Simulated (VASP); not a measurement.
# Bands of BaTiO₃ along high-symmetry lines, by element

BaTiO₃ (space group P4mm, No. 99), a = 3.967 Å and c = 4.107 Å. Computed with AM05 in VASP (6 × 6 × 6 k-points). The size of the dots shows how much of each state lies on each element, as shares of the weight projected on atoms.

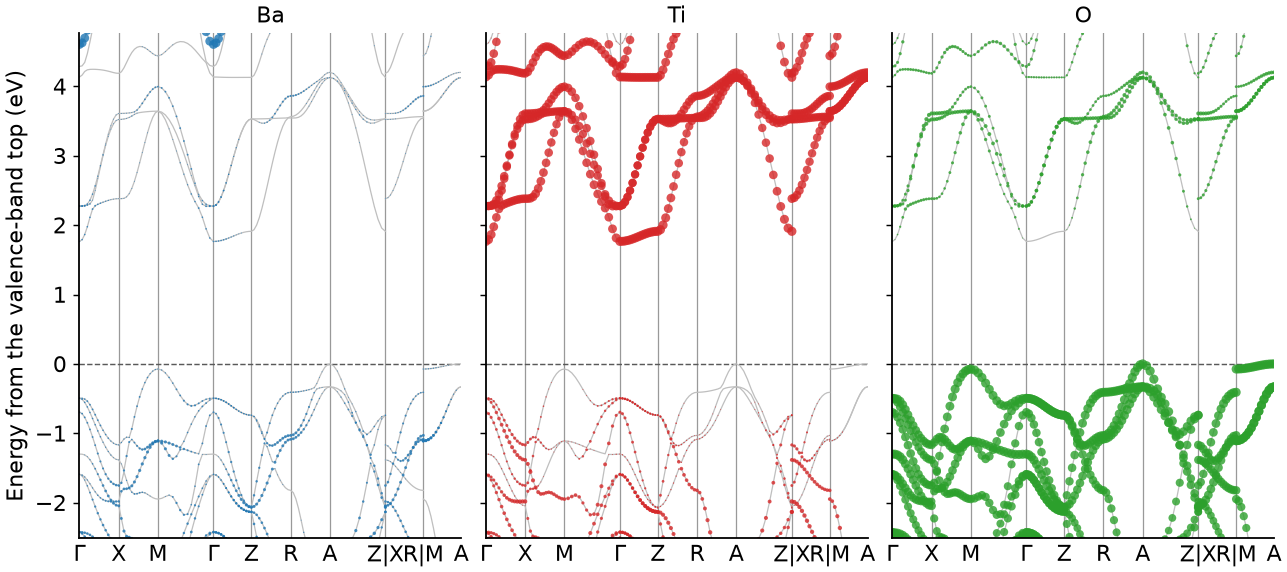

At the valence-band top, at A, nearly all of the weight lies on O. At the conduction-band bottom, at Γ, 97 % of the weight lies on Ti and 3 % on Ba. Along this path the valence-band top lies at A and the conduction-band bottom at Γ. The gap between them is 1.77 eV and indirect; the smallest vertical gap is 2.26 eV, at Γ. Gaps from AM05 tend to fall short of measured ones, often by a third or more. Spin–orbit coupling isn't included.

Measured cost: 1.7 min on 4 MPI ranks of Intel Xeon Platinum 8259CL at 2.50GHz (Skylake/Cascade Lake), shared host (VASP, SCF and bands, AM05, BaTiO3, 5 atoms, k-mesh 6×6×6, cutoff 520 eV).
